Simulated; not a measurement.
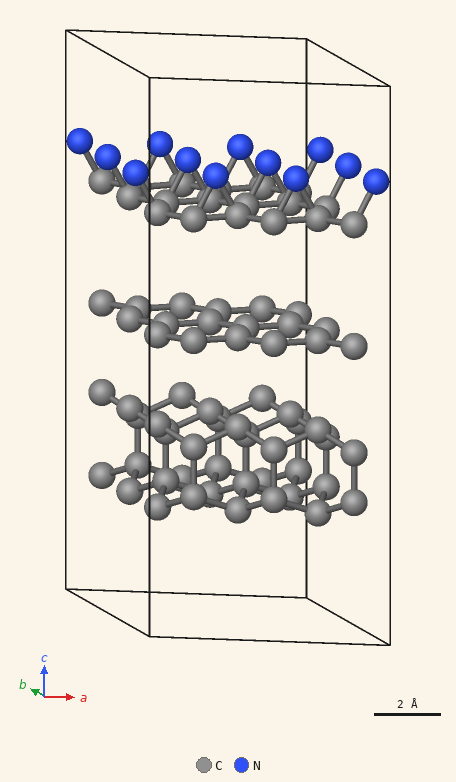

*The starting structure (ball-and-stick view of the 3 × 3 repeat of the cell, with the vacuum cut short, seen slightly off an axis). An atom can appear more than once, as a periodic image.*

Near neighbours in the periodic cell (some may lie outside the picture): C has 3 C at 1.44 to 1.53 Å; C has 4 C at 1.53 to 1.56 Å; C has 3 C at 1.44 Å and 1 N at 1.49 Å; N has 2 C at 1.49 Å.

# Run report: C₈N, geometry relaxation (part 1 of 4)

C₈N (slab, 9 atoms in the cell), computed with DFT PBEsol, scalar-relativistic, plane waves, PAW, spin-polarised.

The structure derives from an entry of the Crystallography Open Database. The input holds or restrains some coordinates. Forces given for the steps count only the free coordinates. It belongs to a series of runs on one base structure; here: N put at a bridge C-C site.

Log
```
Engine: dft, x86_64-unknown-linux-gnu
Pseudopotentials: kind: paw
Pseudopotential: C, paw, valence charge 4, recommended cutoff 420 eV (normal), C.paw
Pseudopotential: N, paw, valence charge 5, recommended cutoff 420 eV (normal), N.paw
Functional definition: PBEsol
  exchange = pbesol_x
  correlation = pbesol_c
Crystal: 9 atoms, lattice volume = 139.319 Å³
Basis set: ecut = 420 eV, 2697 PW (Γ), exchange–correlation on 36×36×360 points (8 copies of the dense FFT grid, shifted against one another)
Bands: 29, of which v1, the nominal top of the filled ones, is band 19 counted from 1 (18 counted from 0)
Symmetry: 2 space group operations
k-points: 43 of 144 (time reversal used)
Non-local potential: C, projectors of the file, l = 0: 2, l = 1: 2, l = 2: 1
Non-local potential: N, projectors of the file, l = 0: 2, l = 1: 2, l = 2: 1
PAW form: soft (Blöchl's): semilocal exchange-correlation on the pseudo side does not see the compensation charge
PAW frozen core: C, regenerated for the run's functional, and the local potential with it (the file was generated under x = pbe(κ = 0.804, μ = 0.2195149727645171), c = pbe(β = 0.06672455060314922))
PAW frozen core: N, regenerated for the run's functional, and the local potential with it (the file was generated under x = pbe(κ = 0.804, μ = 0.2195149727645171), c = pbe(β = 0.06672455060314922))
PAW one-centre angular grid: C, 110 points (default); XC on 64 Gauss nodes
PAW one-centre angular grid: N, 110 points (default); XC on 64 Gauss nodes
Starting moments: Σ|m| = 3 μB on 1 of 9 sites
Initial wavefunctions: pseudopotential atomic-orbital guess
Functional: x = pbesol(κ = 0.804, μ = 0.12345679012345678), c = pbesol(β = 0.046)
```

The PBEsol relaxation behind this (9 atoms in its input) took 97 s of wall time on 2 threads of Intel Xeon Platinum 8559C (Emerald Rapids), with a peak memory of 0.64 GiB. Command: `dft run input.yaml --threads 2 --pin off --max-ram 5120MiB --backend cpu --events-out ev --progress --plain --runs-dir out`. The host was shared, so the time is rough. The program was a development build.
